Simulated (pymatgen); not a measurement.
# X-ray powder lines of TiSi₂

Zhiqinite (TiSi₂) (space group Fddd, No. 70), a = 4.773 Å, b = 8.236 Å and c = 8.523 Å. The X-ray powder pattern was calculated from the crystal structure from 10° to 85° for Co Kα₁ radiation (1.7890 Å) (kinematic theory, neutral, spherical atoms, B factors of 1.3 to 1.6 Å²). Lines under 1 % of the strongest are left out.

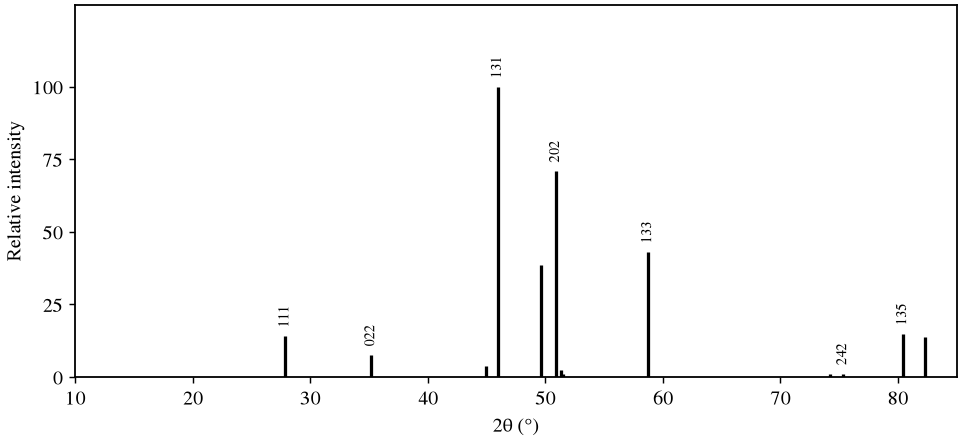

The highest line, (131), stands at 2θ = 45.94° (d = 2.292 Å). The next strongest, (202) at 50.88°, reaches 71 % of it. The first line, (111) at 27.85°, comes from the widest-spaced planes that reflect noticeably, 3.716 Å apart. Four lines reach a fifth of the strongest: (131), (004), (202) and (133).

Run time: 2.2 s on 1 thread of Arm Neoverse N1, shared host (pymatgen, X-ray powder pattern, TiSi2).
